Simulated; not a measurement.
# Heat capacity of KBr from its phonons

KBr, cubic, space group Fm3̄m (No. 225), a = 6.372 Å. The phonons behind the curve were computed with LDA by density-functional perturbation theory on 4 × 4 × 4 wavevectors (a plane-wave cutoff of 420 eV and 8 × 8 × 8 k-points), at the computed lattice constants.

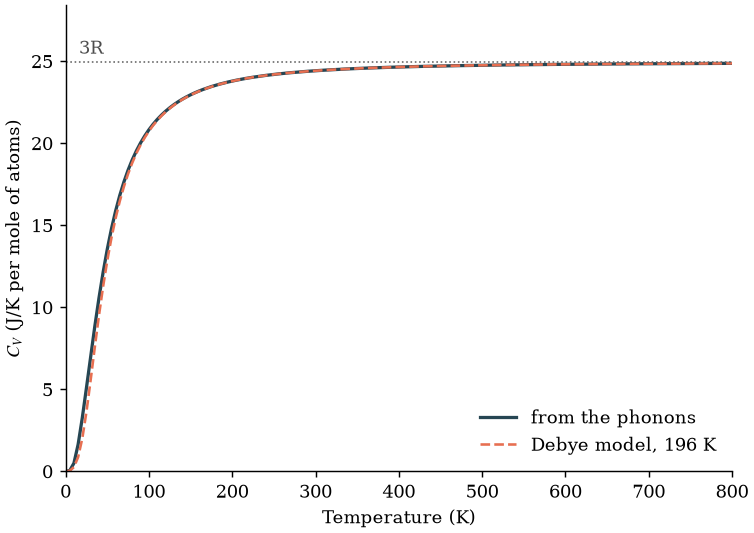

At 300 K the heat capacity is 24.4 J/K per mole of atoms, 98 % of the classical 3R = 24.9. It passes half of the classical value at 46 K. The highest phonon frequency is 172 cm⁻¹, which corresponds to 248 K: far below that temperature the stiffest modes are hardly excited. The dashed line is a Debye model with 196 K, taken from the second moment of the spectrum. It departs most near 25 K, where it is 1.5 J/K lower than the sum over the computed modes. All of this is harmonic, at constant volume.

Cost of the run (DFPT phonons, LDA, KBr, 2 atoms, k-mesh 8×8×8, cutoff 420 eV, q-mesh 4×4×4): 51 s of wall time on 4 threads of Intel Xeon Platinum 8488C (Sapphire Rapids), shared host.
